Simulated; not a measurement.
# Charge state −1 of K_P in KPF6 (R-3), part 2 of 2

How does the lattice of KPF6 (R-3) respond to K_P at charge −1, and which states lie at the filling edge? The model is a cell of 64 host atoms with 1 P taken out and 1 K put in.

Plane-wave PAW DFT, PBEsol; relaxation and single points of a defect supercell at fixed charge in a uniform background.

So far: The starting structure; Relaxation, PBEsol.

## 3. Single point

Level of this step: plane-wave PAW DFT, PBEsol; single point of a charged defect supercell on the structure relaxed with PBEsol.

Defect states can disperse in a cell of this size, so the energy is taken again at a 2×2×2 shifted mesh, on the relaxed structure. This run also reports how far each state near the gap is spread, and the spin density at the nuclei.

The sampling is now a 2×2×2 shifted mesh.

qm1_M1.point/input.yaml reads:

```yaml
crystal:
  checkpoint: "../qm1_M1.relax.run"
  host: checkpoint
total_charge: -1
basis:
  ecutwfc: 420
  xc_grid: 2
hamiltonian:
  xc: pbesol
kpoints:
  mp_grid: { grid: [2, 2, 2], shift: [0.5, 0.5, 0.5] }
magnetization:
  spin_polarized: true
  initial_magnetization: 1
  spin_locking: { lock_magnetization: hard }
scf:
  occupations: { method: fermi_dirac, width: 0.01 }
  max_iter: 60
output:
  forces: true
  eigenvalues: true
  charged_corrections:
    epsilon: [1.88, 1.88, 1.92]
    static_epsilon: [7.64, 7.64, 5.17]
    defect_position: [0.5, 0.5, 0.5]
  eigenstates: { localisation: true }
  populations: true
  efg: {}
  band_densities: [{ bands: [v1, v1] }, { bands: [c1, c1] }]
  write_density: true
  write_potential: true
  volumetric_format: npy
checkpoint:
  read: "../qm1_M1.relax.run"
  write: "../qm1_M1.point.run"
  compress: false
  write_wavefunctions: false
  write_every: 100000
```

Command:

```bash
$ dft run input.yaml --threads 4 --pin off --max-ram 7536MiB --backend cpu --events-out ev --progress --plain --runs-dir out
```

Numbers of over 12 decimals in the logs are rounded to 6 here.

The log of the run:

```text
[...]
crystal.checkpoint: the structure is that of <dir>, a `relax` run, at its step 13: its result, under pbesol at a charge of -1 e; 64 atoms read, 0 with a starting moment; crystal.structure_sha256 for this input is
[...]
Crystal: 64 atoms, lattice volume = 872.245 Å³
Basis set: ecut = 420 eV, 17013 PW (Γ), exchange–correlation on 144×144×144 points (8 copies of the dense FFT grid, shifted against one another)
Bands: 291, of which v1, the nominal top of the filled ones, is band 227 counted from 1 (226 counted from 0)
Symmetry: 1 space group operations
[...]
k-points: 4 of 8 (time reversal used)
[...]
Stability of the state it starts from, as read at its close in the collinear treatment: not read negative (Ritz values of 1 − χ₀K, real part plus size of imaginary part, from 0.54 to 0.58, by its mixing steps under no symmetry); [...]
Starting moments: Σ|m| = 1 μB on 64 of 64 sites; this step starts from the density that it was given
[...]
iter 1 solved again at ethr=1.47e-6 eV; its pass at ethr=3.10e-3 eV (dr2=6.68e-3 eV) is discarded
[...]
SCF iter  16: F=-57276.553713 eV  HF=-57276.553713 eV  |F-HF|=3.55e-9  |Δ(HF+E_count)|=   1.24e-9  Δρ=7.55e-7 (↑4.73e-7 ↓7.55e-7)  dr2=5.24e-9  dr2_m=1.54e-9  M=1.000 μB ∫|m|=3.095 μB  ethr=1.99e-11  ⟨swp⟩=7.0  Hψ=10139  notcnv=0
SCF 1 converged in 16 iterations: F = -57276.553713 eV  dr2 = 5.24e-9
[...]
SCF converged after 16 iterations
[...]
Magnetization: 1.0000 μB (227.0000 up, 226.0000 down)
Absolute magnetization: 3.0994 μB (∫|ρ↑−ρ↓|, with the PAW one-centre terms)
[...]
Per-site moments (μB) at R_I (Å): [(-0.000489475, 1.088914), (-7.249237731815085e-7, 0.670017), (-0.00636441, 0.664794), [... 61 left out ...]
Free energy (F): -57276.553713 eV
[...]
Internal energy: -57276.551318 eV  (E = F + TS)
E sigma→0 (E₀):  -57276.552516 eV
Entropy (-TS):   -0.002395 eV (-0.037 meV/atom)
Fermi energy:    1.149996 (↑ 1.117165, ↓ 1.150697) eV
[...]
--- Forces (eV/Å), atoms counted from 1 ---
  atom   1  K     -0.00059513    -0.00297405    -0.00535294
  atom   2  P      0.00061914     0.00110766    -0.00086922
  [... 11 atoms left out ...]
  atom  14  F      0.00208042    -0.00246862    -0.00394309
  [... 8 atoms left out ...]
  atom  23  F      0.00297243    -0.00146240     0.00181120
  [... 6 atoms left out ...]
  atom  30  F      0.00356526    -0.00449290    -0.00200885
  [... 1 atom left out ...]
  atom  32  F     -0.00754209    -0.00419103     0.00768175
  [... 4 atoms left out ...]
  atom  37  F      0.00753481     0.00421808    -0.00768370
  [... 5 atoms left out ...]
  atom  43  F     -0.00278896     0.00150413    -0.00203660
  [... 8 atoms left out ...]
  atom  52  F     -0.00204497     0.00257349     0.00404476
  [... 4 atoms left out ...]
  atom  57  K      0.00049153     0.00313527     0.00495996
  atom  58  K     -0.00021343    -0.00008211     0.00051514
  [... 6 atoms left out ...]
  max |Σ_I F_I| component: 3.64e-5 eV/Å
--- PAW observables at the nuclei: V_zz in 10²¹ V/m², potentials from the cell's mean, atoms counted from 1 ---
  atom   1  K  V_zz =    -0.422208   η = 0.1535   by run symmetry: allowed
            electrostatic potential = -2063.951946 V   contact ρ = 34664.677416 e/Å³   contact ρ_s (e/Å³): all electrons -0.014018, valence -0.014120
  [... 24 lines on atoms farther from the defect left out ...]
  atom  14  F  V_zz =   +21.973467   η = 0.1060   by run symmetry: allowed
[...]
atom  23  F  V_zz =   +23.120381   η = 0.1031   by run symmetry: allowed
[...]
atom  30  F  V_zz =   +18.725558   η = 0.0726   by run symmetry: allowed
[...]
atom  32  F  V_zz =   +21.929074   η = 0.0638   by run symmetry: allowed
[...]
atom  37  F  V_zz =   +21.925888   η = 0.0641   by run symmetry: allowed
[...]
atom  43  F  V_zz =   +23.123650   η = 0.1031   by run symmetry: allowed
[...]
atom  52  F  V_zz =   +21.963769   η = 0.1062   by run symmetry: allowed
[...]
atom  57  K  V_zz =    -0.423876   η = 0.1533   by run symmetry: allowed
[...]
atom  58  K  V_zz =    -1.183921   η = 0.4450   by run symmetry: allowed
[...]
F Makov-Payne    = n/a  (the rows are of the electrons' constant alone; dft place-levels tells what screens the charge)
[...]
--- Band table (eV; the first three rows and the last of 8) ---
[...]
[... further k-points left out ...]
--- Löwdin populations: 64 sites ---
  site symbol       q [e]    m [muB]
     0      K      8.1837    -0.0005
     1      P      2.6049    -0.0000
  [... 11 atoms left out ...]
    13      F      7.4353     0.4698
  [... 8 atoms left out ...]
    22      F      7.4369    -0.4621
  [... 6 atoms left out ...]
    29      F      7.4532     0.0025
  [... 1 atom left out ...]
    31      F      7.4390     0.4604
  [... 4 atoms left out ...]
    36      F      7.4391     0.4602
  [... 5 atoms left out ...]
    42      F      7.4369    -0.4622
  [... 8 atoms left out ...]
    51      F      7.4352     0.4699
  [... 4 atoms left out ...]
    56      K      8.1837    -0.0005
    57      K      8.0940     0.0164
  [... 6 atoms left out ...]
  spilling = 0.007861 (of n_electrons = 453.000000)
--- Band densities, each state counted as filled ---
  window                                       electrons  max residual (eV)  cut levels
  bands: [v1, v1]                    1.000000 + 1.000000             2.9e-7           0
  bands: [c1, c1]                    1.000000 + 1.000000             1.5e-5           0
```

Run time: 4.2 min. Hardware: 4 threads of Arm Neoverse V1, shared host; peak memory 4.9 GiB.

The column dr2 measures how far the density is from self-consistency, as an energy; F and HF (Harris–Foulkes) agree once it is small.

Under PBEsol at a 2×2×2 shifted mesh the largest force component on this structure is 0.01 eV/Å.

States next to the filling edge at the first k-point, on the run's own zero (eigenstates.tsv). The participation number counts the atoms that a state is spread over, of 64; bands count from 0.

```
spin  band  energy (eV)  occupation  participation  largest share on  share
down   220        0.735        1.00            5.7               F32   0.25
down   221        0.821        1.00            4.3               F32   0.33
down   222        0.905        1.00            4.2               F52   0.33
down   223        0.975        1.00            4.1               F14   0.34
down   224        1.014        1.00            3.7               F37   0.36
down   225        1.115        0.97            4.3               F37   0.31
down   226        1.187        0.03            2.8               F14   0.42
down   227        1.221        0.00            2.9               F32   0.41
down   228        8.416        0.00           51.3                P2   0.05
down   229        9.015        0.00           35.4               P10   0.07
down   230        9.025        0.00           36.3               P34   0.08
  up   221        0.629        1.00            4.3               F37   0.33
  up   222        0.674        1.00            4.3               F43   0.32
  up   223        0.700        1.00            3.3               F43   0.39
  up   224        0.782        1.00            3.0               F23   0.41
  up   225        0.963        1.00            2.7               F23   0.43
  up   226        1.028        1.00            2.8               F43   0.42
  up   227        1.206        0.00            2.5               F23   0.44
  up   228        8.413        0.00           51.5                P2   0.05
  up   229        9.010        0.00           35.3               P10   0.07
  up   230        9.024        0.00           36.4               P34   0.08
  up   231        9.103        0.00           20.2                P2   0.15
```

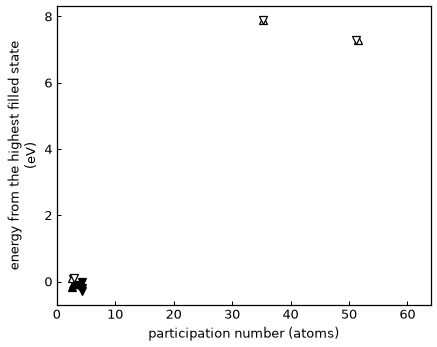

States next to the filling edge at the first k-point: energy against spread. Filled marks are occupied, open marks empty; triangles up and down are the spins.

Under PBEsol at the first k-point of a 2×2×2 shifted mesh, the highest filled state is spin down, spread over 4 of 64 atoms, and the lowest empty one, 0.07 eV above it, is spin down, spread over 3 of 64 atoms.

Valence electrons by atom (Löwdin), nearest atoms first, with the excess over far atoms of the same element, which can also hold differences between inequivalent host sites (the log counts sites from 0):

```
atom  distance from the centre (Å)  electrons  excess
 K58                          0.01      8.094  -0.088
 F52                          2.35      7.435  -0.020
 F23                          2.36      7.437  -0.018
 F43                          2.36      7.437  -0.018
 F14                          2.37      7.435  -0.020
 F37                          2.38      7.439  -0.016
 F32                          2.38      7.439  -0.016
 K57                          3.48      8.184   0.001
```

The largest moments in the atoms' spheres: F52 0.45, F14 0.45, F43 -0.44, F23 -0.44, F32 0.44, F37 0.44 μB.

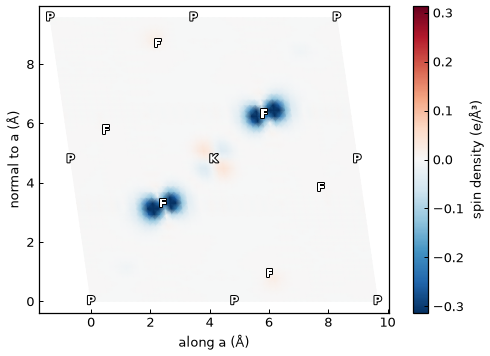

Spin density in the ac plane at fractional y = 0.500, through the centre, with atoms of F and P and K within 0.45 Å of it.

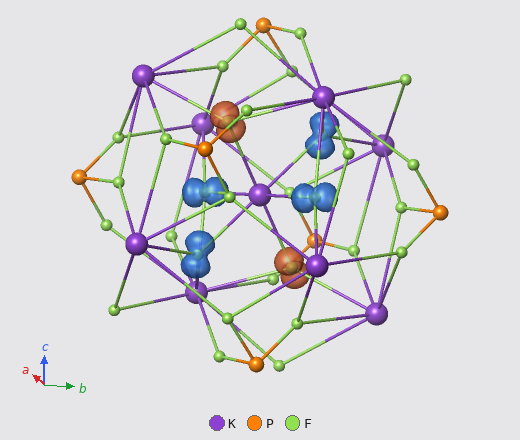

Surfaces of spin density = ±0.27 e/Å³, which hold about 50 % of the integral of its size. The two colours are the two signs. Atoms within 5.5 Å of the centre are drawn.

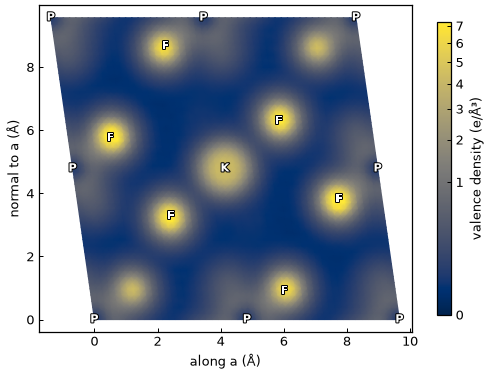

Valence density in the ac plane at fractional y = 0.500, through the centre, with atoms of F and P and K within 0.45 Å of it. It is the smooth field of the valence electrons, not physical close to the nuclei. The colour scale is stretched toward low values.

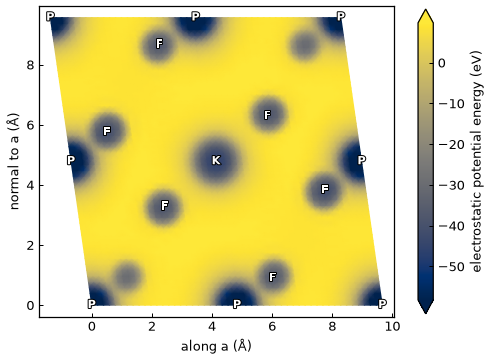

Electrostatic potential energy in the ac plane at fractional y = 0.500, through the centre, with atoms of F and P and K within 0.45 Å of it. With pseudopotentials it is smooth inside the atoms' cores, unlike the true potential.

## 4. What came out

```
charge                                                                 : −1
total moment                                                           : 1.00 μB, locked in the input
energy gained in the first finished relaxation of this state as set up : 17.78 eV, from the randomly displaced start
largest displacement from the ideal sites                              : 0.80 Å
neighbours of K58                                                      : F 2.36, F 2.36, F 2.36, F 2.36, F 2.38, F 2.38 Å
move of K58 off its site                                               : 0.00 Å
highest filled state at the first k-point                              : spin down, spread over 4 of 64 atoms
lowest empty state at the first k-point                                : 0.07 eV above it, spin down, spread over 3 of 64 atoms
largest moment in an atom's sphere                                     : 0.45 μB on F52; 5 others come within a tenth of that
```

In words: At charge −1 the cell relaxes by 17.78 eV from its start (a figure that depends in part on that start) in its first finished relaxation; after the last one (PBEsol) atoms stand up to 0.80 Å from the ideal sites; at the first k-point the highest filled state is spread over 4 of 64 atoms and the lowest empty one lies 0.07 eV above it. The energy fell by 17.784 eV from the randomly displaced start; against the sites as typed, F37 ends farthest off, by 0.80 Å, once the mean shift is taken out. Atoms in the farther half of the cell moved by 0.11 Å (median): the host may distort by itself, the coarse k-points may move its atoms, or the cell is too small for the defect's strain, so these moves and energies may not be those of an isolated defect. Keep in mind: PBEsol makes the gap too small and tends to spread out bound carriers.

[Logs are printed without paths, hosts, clocks, repeated set-up lines and the standing remarks that a program may print on its own settings, such as how far it seeks lower states.]

[Hosts, paths, dates, database ids (printed as entryN), source tags and the programs' standing remarks are cut or masked in the printed files.]

[A defect's name tells the site on which it was built; relaxed atoms can leave that site.]

[For some hosts the program warned that the k-mesh of the response run may be too coarse for force constants and the static dielectric constant; such warnings are not shown here.]
